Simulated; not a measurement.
# Surface bands of YZn(100)

A slab of YZn (space group Pm3̄m) with (100) faces that both end in Zn, which leaves the slab with another make-up than the crystal, 7 atomic planes thick (a = 3.560 Å in the plane). Left: states weighed by their share in the top layers of the slab and the vacuum above. Right: by their share in a slice in the middle. Calculated with the LDA functional (a plane-wave cutoff of 420 eV and 10 × 10 × 1 k-points). Zero is the Fermi level.

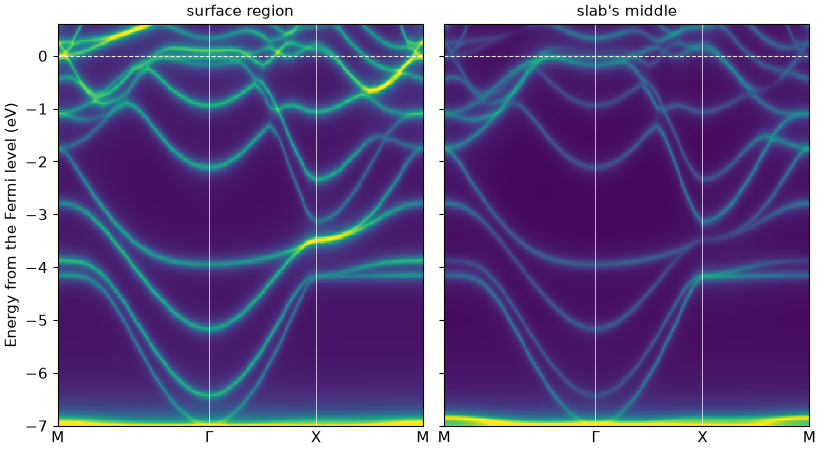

The most surface-bound level at the labelled points is the one at −6.97 eV at M, with 100 % of its weight in the two outer regions.

| point | energy (eV) | weight in the two outer regions (%) | weight in the middle region (%) |
| --- | --- | --- | --- |
| M | −6.97 | 100 | 0 |
| X | −3.50 | 93 | 6 |
| Γ | 0.10 | 92 | 5 |

That is how surface states and resonances show up in a slab. With only 7 planes, though, a film level with a node in the middle can look much the same. For comparison, half of all levels shown have more than 47 % of their weight in the outer regions and more than 48 % in the middle one. In a film of 7 planes other surface states can reach the middle too and so miss this list.

For this picture levels are drawn 100 meV wide (full width at half height), and joined by number between the computed points, so a crossing can look like a narrow gap; bright means much weight. Each panel has its own colour scale. Whether YZn takes this crystal structure at room conditions isn't tested here. Spin–orbit coupling is left out.

Run time: 12 s on 4 threads of AMD EPYC 7B13 (Zen 3), shared host (SCF, states at listed k-points, fields at the nuclei and DOS, LDA, Y3Zn4, 7 atoms, k-mesh 10×10×1, cutoff 420 eV).
